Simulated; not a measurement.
**Run report: CH2BGe, single-point calculation**

The run: single-point calculation of CH2BGe, multiplicity 2. Method and program: UKS B3LYP-D4/def2-TZVPP.

The geometry comes from this level: PBE0-D4/def2-TZVP.

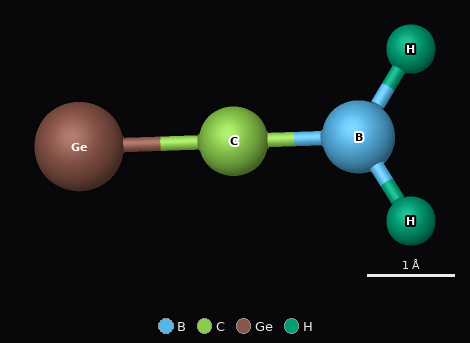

The structure (ball-and-stick view, seen at a tilt). Sticks mark near contacts. Bond lengths as drawn: B–C 1.45 Å, B–H 1.20 Å and C–Ge 1.79 Å.

The input:
```yaml
crystal:
  periodic: [false, false, false]
  atoms:
    - {symbol: B, position_ang: [0.020821, 0.372586, -0.480741]}
    - {symbol: C, position_ang: [-0.028831, -0.514252, 0.663321]}
    - {symbol: Ge, position_ang: [-0.090022, -1.609655, 2.076722]}
    - {symbol: H, position_ang: [-0.606180, 0.119737, -1.473935]}
    - {symbol: H, position_ang: [0.689560, 1.370203, -0.448224]}
basis:
  gaussian: {orbitals: def2-TZVPP}
magnetization: {spin_polarized: true, initial_magnetization: 1}
hamiltonian: {xc: {name: B3LYP}, dispersion: d4}
```

Run on 2 threads of INTEL XEON PLATINUM @ 2.30GHz, 23 GiB of memory available, shared host.

Launch command:
```bash
dft run in.yaml --threads 2 --pin off --events-out ev --progress --plain --max-ram 4352MiB
```

What the program printed:
```
Functional definition: B3LYP
  name "B3LYP"
  cite "Stephens, Devlin, Chabalowski & Frisch, J. Phys. Chem. 98, 11623 (1994) doi:10.1021/j100096a001"
  cite "Becke, Phys. Rev. A 38, 3098 (1988) doi:10.1103/PhysRevA.38.3098"
  cite "Lee, Yang & Parr, Phys. Rev. B 37, 785 (1988) doi:10.1103/PhysRevB.37.785"
  cite "Vosko, Wilk & Nusair, Can. J. Phys. 58, 1200 (1980) doi:10.1139/p80-159"
  parameter a0 = 0.2
  parameter ax = 0.72
  parameter ac = 0.81
  exchange = (1 - a0 - ax)*slater_x + ax*b88_x + a0*exact_x
  correlation = (1 - ac)*vwn_rpa_c + ac*lyp_c
856 factors; their error is unknown
mean field evaluation 1: about -58252.0635 eV, gradient 4.3e1 eV
mean field evaluation 2: about -58176.0090 eV, gradient 9.6e1 eV
mean field evaluation 4: about -58262.5225 eV, gradient 6.7e0 eV
mean field evaluation 8: about -58262.8615 eV, gradient 4.0e-2 eV
mean field evaluation 16: about -58263.0748 eV, gradient 3.9e-4 eV
mean field -58263.07483505 eV, -2141.1285080577 hartree, gradient 1.5e-5 eV, S^2 0.753215; 1 other end points of the search recorded, 0 dependent functions left out
reference -58263.07505446 eV, -2141.1285161208 hartree; 23, 22 occupied and 115, 116 virtual orbitals, 856 factors
Total energy: -58263.22276948 eV, -2141.1339445476 hartree
```

Summary:

| quantity | value |
| --- | --- |
| outcome | converged |
| total energy | −58263.2228 eV |
| mean-field energy | −58263.0751 eV |
| dispersion energy | −0.1477 eV |
| ⟨S²⟩ | 0.753 |
| SCF solution under orbital rotations | stable |
| wall time | 2.2 s (CPU time 4.1 s) |
| peak memory | 0.32 GiB |

Hardware: 2 threads of Intel Xeon Platinum 8581C. The machine was shared with other jobs. The program was a development build.
